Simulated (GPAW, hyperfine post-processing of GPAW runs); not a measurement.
# Reading the 29Si spectrum of Ca2CoSi2O7

Calculated values: DFT, revPBE+U, plane-wave PAW, GPAW setups, collinear spin, scalar-relativistic (GPAW), contact and point-dipole shifts scaled to 330 K with Θ = 0 K (a pure Curie law); spin-only moments, above the ordering temperature.

```
Co Ca Si O
1.0
     7.84440    0.00000    0.00000
     0.00000    7.84440    0.00000
     0.00000    0.00000    5.02650
Co Ca Si O
2 4 4 14
Direct
  0.50000 0.50000 0.00000
  0.00000 0.00000 0.00000
  0.83253 0.33253 0.49751
  0.66747 0.83253 0.50249
  0.16747 0.66747 0.49751
  0.33253 0.16747 0.50249
  0.64206 0.14205 0.06844
  0.85794 0.64206 0.93156
  0.35795 0.85794 0.06844
  0.14205 0.35795 0.93156
  0.31597 0.41710 0.77181
  0.41710 0.68403 0.22819
  0.68403 0.58290 0.77181
  0.58290 0.31597 0.22819
  0.81597 0.08290 0.22819
  0.91710 0.81597 0.77181
  0.18403 0.91710 0.22819
  0.08290 0.18403 0.77181
  0.64221 0.14221 0.74639
  0.85779 0.64221 0.25361
  0.35779 0.85779 0.74639
  0.14221 0.35779 0.25361
  0.50000 0.00000 0.18712
  0.00000 0.50000 0.81288
```

29Si MAS at 7.05 T (59.7 MHz), 30 kHz, 330 K; contact and dipolar shift alone, no orbital or quadrupolar part; lines under 1.5 % of the strongest are left out. Lines of the NMR spectrum (strongest = 100):

```csv
position (ppm),intensity
627.0,3.0
1129.6,32
1632.3,100
2135.0,20
2637.6,8.1
```

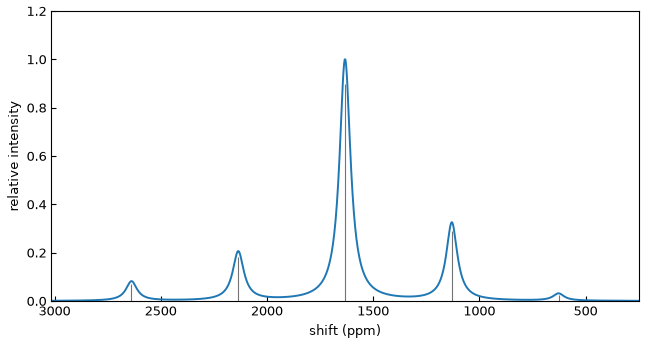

The NMR spectrum, broadened with Lorentzians of width 63 ppm; bars mark the lines.

Q: Find the isotropic shifts among the lines and assign them to the Si sites.

Sidebands are spaced by 503 ppm (the spinning rate over the resonance of 59.7 MHz). An isotropic line need not be the tallest: it is the area-weighted centre of its own family of sidebands, and the one that stays put when the rate is changed. Isotropic shifts: 1632 ppm for atom 7 and the 3 atoms equivalent to it (2 Co through links of 115° (2)), reduced anisotropy 904 ppm.

Run time: 2.1 min on 8 MPI ranks of Arm Neoverse N1, shared host (GPAW, SCF, revPBE+U, spin-polarised, Ca2CoSi2O7, 24 atoms, k-mesh 2×2×3, cutoff 500 eV).

[Logs are printed without paths, hosts, clocks, repeated set-up lines and the standing remarks that a program may print on its own settings, such as how far it seeks lower states.]

[Hosts, paths, dates, database ids (printed as entryN), source tags and the programs' standing remarks are cut or masked in the printed files.]
